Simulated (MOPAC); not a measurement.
# C5H10 (2-methyl-2-butene) at MNDOD

Aim: the adiabatic ionisation energy of C5H10 (2-methyl-2-butene) at MNDOD, from 2 runs. 

The results are computed with MOPAC 23.2.5.

6 further runs of the same task are left out: 1 that didn't finish, 5 set aside as unsound or not needed.

**What was measured.**

CRC Handbook of Chemistry and Physics quotes, for the gas at 298.15 K: heat of formation -10 kcal/mol.

How close the calculation comes is told below.

## (1) The molecule

C5H10 has 15 atoms, charge 0, and is taken as a singlet. SMILES: `CC=C(C)C`. All atoms were displaced at random from a relaxed shape. The run starts from this shape.

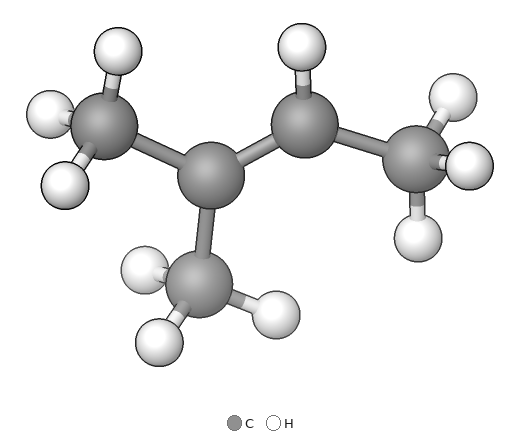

The structure, seen from a chosen angle (carbon grey, hydrogen white).

## (2) A geometry optimisation at MNDOD

c5h10.mop reads:

```
MNDOD CYCLES=300 EF DISP MULLIK PRECISE GNORM=0.02 AUX(PRECISION=6) THREADS=1

CC=C(C)C
C -1.624870 1 0.176437 1 1.316747 1
C -0.304461 1 -0.371543 1 0.909611 1
C 0.375291 1 -0.114573 1 -0.201421 1
C 1.709257 1 -0.794996 1 -0.458124 1
C -0.060851 1 0.847010 1 -1.295692 1
H -2.349038 1 -0.637321 1 1.446189 1
H -1.540409 1 0.685318 1 2.299399 1
H -2.028711 1 0.907906 1 0.616574 1
H 0.131205 1 -1.075432 1 1.622878 1
H 1.670517 1 -1.341939 1 -1.379908 1
H 2.480909 1 -0.000539 1 -0.564838 1
H 1.978808 1 -1.431534 1 0.360901 1
H 0.681489 1 1.610338 1 -1.441432 1
H -0.095671 1 0.272956 1 -2.213777 1
H -1.021623 1 1.280704 1 -1.090941 1
```

Command:

```sh
$ mopac c5h10.mop
```

c5h10.out:

```text
MOPAC v23.2.5
MNDOD CALCULATION RESULTS
[...]
 *  GNORM      - EXIT WHEN GRADIENT NORM DROPS BELOW 0.020
[...]
           Empirical Formula: C5 H10  =    15 atoms
      MOLECULAR POINT GROUP   :   Cs
[...]
 CYCLE:     1 TIME:   0.004 TIME LEFT:  2.00D  GRAD.:   116.466 HEAT: -4.239153
[...]
 CYCLE:   150 TIME:   0.004 TIME LEFT:  2.00D  GRAD.:     0.017 HEAT: -10.47873
[...]
     SCF FIELD WAS ACHIEVED
[...]
                              SUM =        -10.47873 KCAL/MOL = FINAL HEAT OF FORMATION
          TOTAL ENERGY            =       -781.66504 EV
          ELECTRONIC ENERGY       =      -3084.37803 EV
          CORE-CORE REPULSION     =       2302.71299 EV
          COSMO AREA              =        128.93 SQUARE ANGSTROMS
          COSMO VOLUME            =        117.28 CUBIC ANGSTROMS
          GRADIENT NORM           =          0.01672          =       0.00432 PER ATOM
          IONIZATION POTENTIAL    =          9.638789 EV
          HOMO LUMO ENERGIES (EV) =         -9.639  0.775
          NO. OF FILLED LEVELS    =         15
          MOLECULAR WEIGHT        =         70.1340         POINT GROUP:  Cs
[...]
                             CARTESIAN COORDINATES
   1    C       -1.568222984     0.295909679     1.378933481
   2    C       -0.261788982    -0.298983757     0.954467337
   3    C        0.389401294    -0.138524667    -0.223817396
   4    C        1.710871566    -0.824156997    -0.476194054
   5    C       -0.137618794     0.715195222    -1.350681418
   6    H       -2.399125159    -0.017876875     0.712476545
   7    H       -1.831828124    -0.027471542     2.407354093
   8    H       -1.533554656     1.405768953     1.382036225
   9    H        0.184322655    -0.936193613     1.727534944
  10    H        1.642565574    -1.502957335    -1.352483811
  11    H        2.509397622    -0.079830000    -0.680268619
  12    H        2.049505364    -1.436788747     0.384118486
  13    H       -0.259086132     1.771735482    -1.030885204
[...]
              NET ATOMIC CHARGES AND DIPOLE CONTRIBUTIONS
  ATOM NO.   TYPE          CHARGE      No. of ELECS.   s-Pop       p-Pop
    1          C           0.062883        3.9371     1.20792     2.72919
    2          C          -0.082419        4.0824     1.22408     2.85834
    3          C          -0.145891        4.1459     1.22068     2.92521
    4          C           0.077062        3.9229     1.20988     2.71305
    5          C           0.077217        3.9228     1.20891     2.71387
    6          H          -0.000884        1.0009     1.00088
    7          H          -0.005327        1.0053     1.00533
    8          H          -0.000893        1.0009     1.00089
    9          H           0.045463        0.9545     0.95454
   10          H          -0.003784        1.0038     1.00378
   11          H          -0.003781        1.0038     1.00378
   12          H          -0.006888        1.0069     1.00689
[...]
 DIPOLE           X         Y         Z       TOTAL
 POINT-CHG.    -0.091     0.076    -0.043     0.127
 HYBRID         0.032    -0.048     0.060     0.083
 SUM           -0.059     0.028     0.016     0.068
[...]
 * JOB ENDED NORMALLY *
[...]
```

Wall time 0.42 s (1 thread of Arm Neoverse V1, shared host).

The path in brief:

| step | energy from the first frame kept (eV) | largest force (eV/Å) |
| --- | --- | --- |
| 0 | 0.0000 | 2.1577 |
| 6 | -0.2168 | 0.4083 |
| 12 | -0.2288 | 0.2406 |
| 18 | -0.2322 | 0.0308 |
| 24 | -0.2326 | 0.0085 |
| 30 | -0.2326 | 0.0062 |
| 36 | -0.2326 | 0.1236 |
| 42 | -0.2343 | 0.2623 |
| 48 | -0.2412 | 0.0995 |
| 54 | -0.2494 | 0.1549 |
| 60 | -0.2561 | 0.1201 |
| 66 | -0.2597 | 0.1188 |
| 72 | -0.2627 | 0.0526 |
| 78 | -0.2644 | 0.0442 |
| 84 | -0.2650 | 0.0186 |
| 90 | -0.2655 | 0.0964 |
| 96 | -0.2661 | 0.0161 |
| 102 | -0.2672 | 0.0875 |
| 108 | -0.2690 | 0.0270 |
| 114 | -0.2695 | 0.0354 |
| 120 | -0.2702 | 0.0166 |
| 126 | -0.2704 | 0.0120 |
| 132 | -0.2705 | 0.0027 |
| 138 | -0.2705 | 0.0051 |
| 144 | -0.2706 | 0.0087 |
| 149 | -0.2706 | 0.0003 |

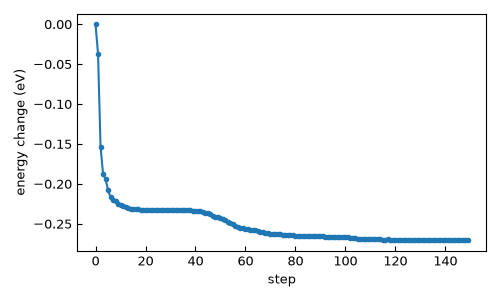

Energy along the run.

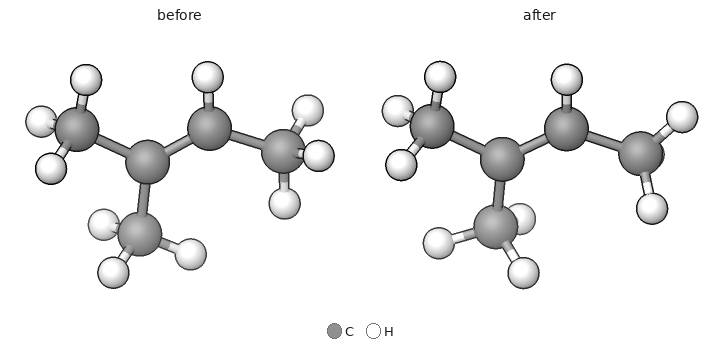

Before and after, at one scale.

After the run. Bond lengths: C1–C2 1.497 Å, C2–C3 1.356 Å, C3–C4 1.510 Å, C3–C5 1.509 Å, C1–H6 1.110 Å, C1–H7 1.110 Å, C1–H8 1.110 Å, C2–H9 1.097 Å, C4–H10 1.111 Å, C4–H11 1.111 Å, C4–H12 1.109 Å, C5–H13 1.111 Å, C5–H14 1.109 Å, C5–H15 1.111 Å. Some angles: C1–C2–C3 128.2°, C2–C3–C4 120.8°, C2–C3–C5 123.2°, C4–C3–C5 116.0°, C1–C2–H9 112.7°, C3–C2–H9 119.1°, C2–C1–H6 111.8°, C2–C1–H7 110.7°, C2–C1–H8 111.8°, C3–C4–H10 110.8°.

## (3) The doublet cation: a geometry optimisation at MNDOD

c5h10.mop reads:

```
MNDOD GNORM=0.05 CYCLES=300 CHARGE=1 DISP UHF AUX(PRECISION=9) THREADS=1
job C5H10

C -1.568223 1 0.295910 1 1.378933 1
C -0.261789 1 -0.298984 1 0.954467 1
C 0.389401 1 -0.138525 1 -0.223817 1
C 1.710872 1 -0.824157 1 -0.476194 1
C -0.137619 1 0.715195 1 -1.350681 1
H -2.399125 1 -0.017877 1 0.712477 1
H -1.831828 1 -0.027472 1 2.407354 1
H -1.533555 1 1.405769 1 1.382036 1
H 0.184323 1 -0.936194 1 1.727535 1
H 1.642566 1 -1.502957 1 -1.352484 1
H 2.509398 1 -0.079830 1 -0.680269 1
H 2.049505 1 -1.436789 1 0.384118 1
H -0.259086 1 1.771735 1 -1.030885 1
H 0.537675 1 0.720892 1 -2.230630 1
H -1.124529 1 0.348654 1 -1.704206 1
```

Command:

```sh
$ mopac c5h10.mop
```

c5h10.out:

```text
MOPAC v23.2.5
MNDOD CALCULATION RESULTS
[...]
 *  GNORM      - EXIT WHEN GRADIENT NORM DROPS BELOW 0.050
[...]
           Empirical Formula: C5 H10  =    15 atoms
      MOLECULAR POINT GROUP   :   Cs
[...]
 CYCLE:     1 TIME:   0.008 TIME LEFT:  2.00D  GRAD.:   175.671 HEAT:  200.3491
[...]
 CYCLE:    31 TIME:   0.000 TIME LEFT:  2.00D  GRAD.:     0.043 HEAT:  195.0059
[...]
     SCF FIELD WAS ACHIEVED
[...]
                              SUM =        195.00587 KCAL/MOL = FINAL HEAT OF FORMATION
          TOTAL ENERGY            =       -772.75456 EV
          ELECTRONIC ENERGY       =      -3059.87019 EV
          CORE-CORE REPULSION     =       2287.11563 EV
          COSMO AREA              =        130.03 SQUARE ANGSTROMS
          COSMO VOLUME            =        118.47 CUBIC ANGSTROMS
          GRADIENT NORM           =          0.04320          =       0.01115 PER ATOM
          IONIZATION POTENTIAL    =         16.239141 EV
          ALPHA SOMO LUMO (EV)    =        -16.239 -6.995
          BETA  SOMO LUMO (EV)    =        -18.179 -8.165
          NO. OF ALPHA ELECTRONS  =         15
          NO. OF BETA  ELECTRONS  =         14
          MOLECULAR WEIGHT        =         70.1340         POINT GROUP:  Cs
[...]
                             CARTESIAN COORDINATES
   1    C       -1.581767300     0.295926563     1.395797912
   2    C       -0.282816984    -0.304586526     0.993870634
   3    C        0.412496641    -0.134096325    -0.261818921
   4    C        1.723810857    -0.831352504    -0.478691940
   5    C       -0.133572473     0.721470697    -1.367280840
   6    H       -2.397787769    -0.020777097     0.708133405
   7    H       -1.862494442    -0.013035164     2.423617064
   8    H       -1.533139094     1.407691046     1.373460263
   9    H        0.189516606    -0.949196429     1.747292447
  10    H        1.654088143    -1.506526771    -1.361478162
  11    H        2.521644989    -0.084118965    -0.691281061
  12    H        2.048989246    -1.438656940     0.388959646
  13    H       -0.261589201     1.770731167    -1.019307646
[...]
              NET ATOMIC CHARGES AND DIPOLE CONTRIBUTIONS
  ATOM NO.   TYPE          CHARGE      No. of ELECS.   s-Pop       p-Pop
    1          C          -0.027224        4.0272     1.21800     2.80922
    2          C           0.161835        3.8382     1.28268     2.55548
    3          C           0.148492        3.8515     1.28198     2.56952
    4          C          -0.022332        4.0223     1.22147     2.80086
    5          C          -0.019613        4.0196     1.22035     2.79926
    6          H           0.074668        0.9253     0.92533
    7          H           0.069009        0.9310     0.93099
    8          H           0.074363        0.9256     0.92564
    9          H           0.112192        0.8878     0.88781
   10          H           0.083141        0.9169     0.91686
   11          H           0.083135        0.9169     0.91687
   12          H           0.051260        0.9487     0.94874
[...]
 DIPOLE           X         Y         Z       TOTAL
 POINT-CHG.    -0.052    -0.198     0.479     0.521
 HYBRID         0.064    -0.092     0.111     0.157
 SUM            0.012    -0.290     0.590     0.657
[...]
                    (S**2)  =    0.753738
[...]
 * JOB ENDED NORMALLY *
[...]
```

Wall time 0.12 s (1 thread of Arm Neoverse V1, shared host).

The path in brief:

| step | energy from the first frame kept (eV) | largest force (eV/Å) |
| --- | --- | --- |
| 0 | 0.0000 | 5.4662 |
| 2 | -0.1111 | 2.2722 |
| 4 | -0.2231 | 0.6250 |
| 6 | -0.2283 | 0.2878 |
| 8 | -0.2304 | 0.1273 |
| 10 | -0.2310 | 0.0968 |
| 12 | -0.2312 | 0.0917 |
| 14 | -0.2315 | 0.0442 |
| 16 | -0.2316 | 0.0153 |
| 18 | -0.2316 | 0.0176 |
| 20 | -0.2317 | 0.0108 |
| 22 | -0.2317 | 0.0110 |
| 24 | -0.2317 | 0.0042 |
| 26 | -0.2317 | 0.0026 |
| 28 | -0.2317 | 0.0014 |
| 30 | -0.2317 | 0.0009 |

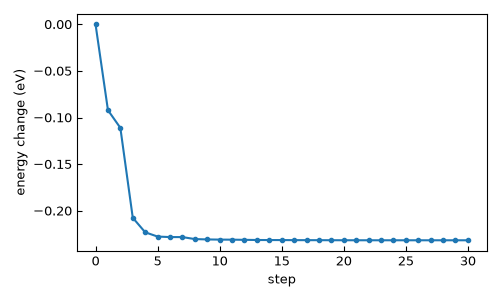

Energy along the run.

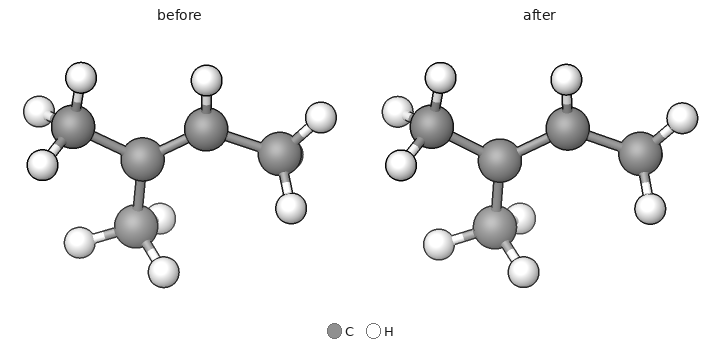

Before and after, at one scale.

After the run. Bond lengths: C1–C2 1.486 Å, C2–C3 1.445 Å, C3–C4 1.501 Å, C3–C5 1.501 Å, C1–H6 1.113 Å, C1–H7 1.109 Å, C1–H8 1.113 Å, C2–H9 1.098 Å, C4–H10 1.114 Å, C4–H11 1.114 Å, C4–H12 1.108 Å, C5–H13 1.113 Å, C5–H14 1.109 Å, C5–H15 1.113 Å. Some angles: C1–C2–C3 127.4°, C2–C3–C4 119.4°, C2–C3–C5 122.1°, C4–C3–C5 118.4°, C1–C2–H9 115.3°, C3–C2–H9 117.3°, C2–C1–H6 111.0°, C2–C1–H7 111.0°, C2–C1–H8 111.1°, C3–C4–H10 110.0°.

## (4) What came out

Level: MNDOD.

```
                                                               quantity           value
                                  run 1, MNDOD: total energy at the end    -28.72566 Eh
                                            run 1, MNDOD: dipole moment          0.07 D
                                              run 1, MNDOD: HOMO energy        -9.64 eV
                                              run 1, MNDOD: LUMO energy         0.78 eV
                                            run 1, MNDOD: HOMO–LUMO gap        10.41 eV
                                        run 1, MNDOD: heat of formation  -10.5 kcal/mol
                                doublet cation: total energy at the end    -28.39821 Eh
                             doublet cation: HOMO energy (over α and β)       -16.24 eV
                             doublet cation: LUMO energy (over α and β)        -8.16 eV
                                      doublet cation: heat of formation  195.0 kcal/mol
                                                   doublet cation: ⟨S²⟩           0.754
adiabatic ionisation energy (to the doublet cation, no zero-point term)        8.911 eV
```

The adiabatic ionisation energy (to the doublet cation, no zero-point term) is 8.91 eV (860 kJ/mol). The optimisation (run 1, MNDOD) took 149 steps and changed the energy by -0.271 eV. Mulliken charges (run 1, MNDOD) run from -0.16 on C3 to +0.08 on H9. The measured heat of formation at 298 K is -10.0 kcal/mol (CRC Handbook of Chemistry and Physics); the method is off by -0.5 kcal/mol. The optimisation (doublet cation) took 30 steps and changed the energy by -0.232 eV.
